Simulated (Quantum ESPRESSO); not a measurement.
Consider Sr2YTaO6 (I4/m).

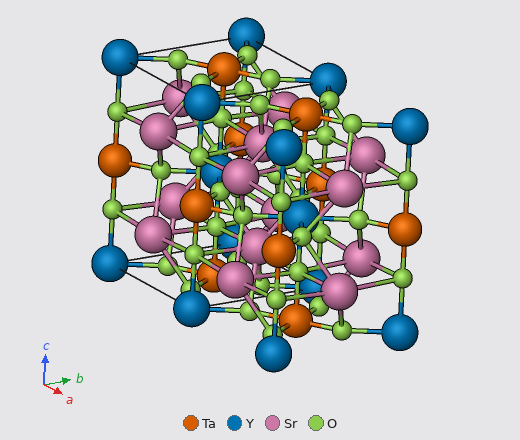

The structure (tantalum orange, yttrium blue, strontium pink, oxygen green). 2×1×1 conventional cells are drawn. Some periodic images of atoms are drawn too.

```xyz
10
Lattice="-2.8947 2.8947 4.1986 2.8947 -2.8947 4.1986 2.8947 2.8947 -4.1986" Properties=species:S:1:pos:R:3 pbc="T T T"
Ta    0.0000    0.0000    4.1986
Y     0.0000    0.0000    0.0000
Sr    2.8947    0.0000    2.0993
Sr    0.0000    2.8947    2.0993
O     1.7148    1.0039    4.1986
O     1.1799    1.8908    0.0000
O    -1.0039    1.7148    4.1986
O     3.8986    1.1799    0.0000
O     0.0000    0.0000    2.2104
O     0.0000    0.0000    6.1868
```

Absorber: atom 2, with 2 O at 2.21 Å and 4 O at 2.23 Å (octahedral, site symmetry 4/m). Method: Quantum ESPRESSO XSpectra, PBEsol, full core hole (charged cell), 10-atom cell with 5.8 Å between holes, 4×4×4 k points, dipole transitions, Lorentzian half width 0.75 eV up to 4 eV, rising linearly to 1.75 eV at 25 eV (not a setting of the program: the run's 0.4 eV curve was folded afterwards with a further Lorentzian), without spin-orbit coupling.

Where do the maxima of the Y L₃ edge fall?

Main maxima up to 30 eV above the zero (height): 2.4 eV (2.60), 7.9 eV (2.31) and 20.3 eV (0.65). At an L edge the dipole rule selects empty d (and weakly s) states on the absorber, and the strong line at the onset measures the empty part of its d band. 

The Y L₃ spectrum (energy from the lowest empty level; intensity scaled to a mean of 1 over the first 20 eV; folded afterwards to Lorentzian half width 0.75 eV up to 4 eV, rising linearly to 1.75 eV at 25 eV; the points at xe0, where the cut of filled states can leave a spike, are interpolated; polarised curves are means over the symmetry-equivalent atoms):

| E (eV) | isotropic | ε ⊥ c | ε ∥ c |
| --- | --- | --- | --- |
| -2.0 | 0.15 | 0.15 | 0.16 |
| -0.5 | 0.36 | 0.35 | 0.37 |
| 1.0 | 1.01 | 1.01 | 1.00 |
| 2.5 | 2.59 | 2.60 | 2.57 |
| 4.0 | 1.28 | 1.27 | 1.29 |
| 5.5 | 0.92 | 0.93 | 0.91 |
| 7.0 | 1.57 | 1.55 | 1.60 |
| 8.5 | 2.04 | 2.08 | 1.97 |
| 10.0 | 0.85 | 0.85 | 0.85 |
| 11.5 | 0.52 | 0.53 | 0.52 |
| 13.0 | 0.45 | 0.44 | 0.46 |
| 14.5 | 0.44 | 0.43 | 0.44 |
| 16.0 | 0.49 | 0.49 | 0.49 |
| 17.5 | 0.57 | 0.56 | 0.58 |
| 19.0 | 0.63 | 0.63 | 0.63 |
| 20.5 | 0.65 | 0.66 | 0.63 |
| 22.0 | 0.60 | 0.61 | 0.57 |
| 23.5 | 0.57 | 0.58 | 0.55 |
| 25.0 | 0.60 | 0.61 | 0.60 |
| 26.5 | 0.64 | 0.63 | 0.66 |
| 28.0 | 0.68 | 0.66 | 0.73 |
| 29.5 | 0.72 | 0.69 | 0.77 |
| 31.0 | 0.77 | 0.76 | 0.80 |

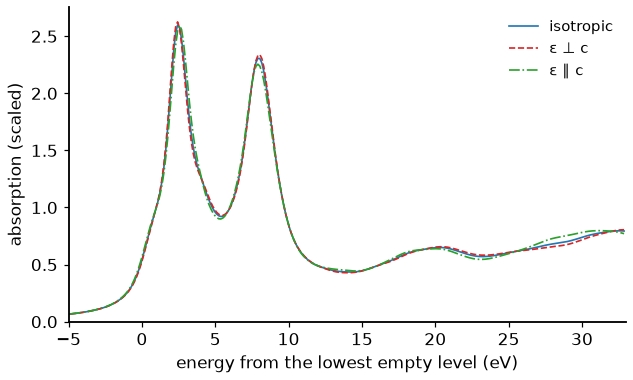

The Y L₃ edge.

Only the L₃ part is meant: spin–orbit coupling of the core level isn't computed and the L₂ copy isn't added. The holes are only 5.8 Å apart, so the shape is probably not converged with cell size; no larger cell was run here. The structure is a computed Materials Project entry and may be a hypothetical form.

Measured cost of the runs behind these results (PBEsol, Sr2YTaO6, 10 atoms, cutoff 47 Ry), all on 4 MPI ranks of AMD EPYC 7R43 (Zen 3), shared host:

| program | run | k-mesh | core hole | wall time |
| --- | --- | --- | --- | --- |
| Quantum ESPRESSO's pw.x | SCF | 7×7×7 | – | 2.6 min |
| Quantum ESPRESSO's pw.x | SCF | 4×4×4 | FCH | 95 s |
| Quantum ESPRESSO's xspectra.x | absorption spectrum | 4×4×4 | FCH | 5.5 min |

Each time is that of one step. Some steps read the files of earlier runs, which need not all be listed here.

[Banner, clock and machine lines of the logs are left out without a mark of their own.]

[Logs are printed without paths, hosts, clocks, repeated set-up lines and the standing remarks that a program may print on its own settings, such as how far it seeks lower states.]

[Hosts, paths, dates, database ids (printed as entryN), source tags and the programs' standing remarks are cut or masked in the printed files.]

[Lists of maxima count a maximum above −3 eV only where it reaches 4 % of the highest in the window and stands out from its surroundings by 2 % of it (1.5 % where it reaches 55 %); shoulders and weaker maxima are passed over, and of the rest the first, up to two pre-edge ones and the few strongest are named.]

[This study's Quantum ESPRESSO runs used version 7.5.]
